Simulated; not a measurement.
Single-point calculation, with input and output: CH$_{2}$F$_{2}$Se

System: CH$_{2}$F$_{2}$Se.
Method: RKS r2SCAN-D4/def2-TZVPP.

The geometry is a transition state. The reaction was set up to form C1–H4 and C1–Se5 and to break H4–Se5 (atoms counted from 1 in the order of the input); sticks are drawn by distance alone. The geometry comes from this level: PBE0-D4/def2-TZVP.

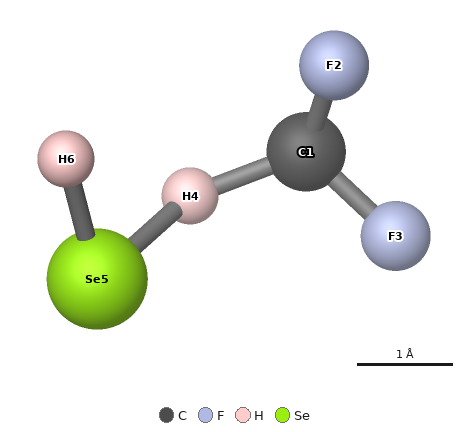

*The structure (ball-and-stick view, seen at a tilt; atoms are numbered from 1 in the order of the input).*

Bond lengths as drawn: C–F 1.29 Å, C–H 1.31 Å and H–Se 1.47 to 1.72 Å.

### Input file
```yaml
crystal:
  periodic: [false, false, false]
  atoms:
    - {symbol: C, position_ang: [-0.458955, -0.275250, -0.919168]}
    - {symbol: F, position_ang: [-0.261494, 0.938519, -1.324269]}
    - {symbol: F, position_ang: [0.337065, -1.050556, -1.581371]}
    - {symbol: H, position_ang: [-0.487574, -0.456772, 0.375451]}
    - {symbol: Se, position_ang: [0.603461, -0.292038, 1.689864]}
    - {symbol: H, position_ang: [0.267297, 1.136097, 1.759594]}
basis:
  gaussian: {orbitals: def2-TZVPP}
hamiltonian: {xc: r2scan, dispersion: d4}
```

Machine: 4 threads of Arm Neoverse V1, 23 GiB of memory available, shared host.

Run as:
```bash
dft run in.yaml --threads 4 --pin off --events-out ev --progress --plain --max-ram 9574MiB
```

### Log
```
Functional definition: r2SCAN
  name "r2SCAN"
  cite "Furness, Kaplan, Ning, Perdew & Sun, J. Phys. Chem. Lett. 11, 8208 (2020) doi:10.1021/acs.jpclett.0c02405"
  cite "Furness, Kaplan, Ning, Perdew & Sun, J. Phys. Chem. Lett. 11, 9248 (2020) doi:10.1021/acs.jpclett.0c03077"
  parent r2scan
  parameter k0 = 0.174
  parameter k1 = 0.065
  parameter a1 = 4.9479
  exchange = r2scan_x(k0 = k0, k1 = k1, a1 = a1)
  correlation = r2scan_c
997 factors; their error is unknown
mean field evaluation 1: about -71848.9773 eV, gradient 2.6e1 eV
mean field evaluation 2: about -71847.9153 eV, gradient 3.3e1 eV
mean field evaluation 4: about -71849.9163 eV, gradient 5.8e0 eV
mean field evaluation 8: about -71849.9988 eV, gradient 3.7e-1 eV
mean field evaluation 16: about -71849.9989 eV, gradient 6.3e-5 eV
mean field -71849.99890167 eV, -2640.4387579578 hartree, gradient 6.3e-5 eV, S^2 0.000000; 0 other end points of the search recorded, 0 dependent functions left out
reference -71849.99890994 eV, -2640.4387582617 hartree; 30, 30 occupied and 139, 139 virtual orbitals, 997 factors
Total energy: -71850.02109791 eV, -2640.4395736547 hartree
```

### Key numbers

```csv
quantity,value
outcome,converged
total energy,−71850.0211 eV
mean-field energy,−71849.9989 eV
dispersion energy,−0.0222 eV
SCF solution under orbital rotations,stable
wall time,2.5 s (CPU time 8.3 s)
peak memory,0.21 GiB
```
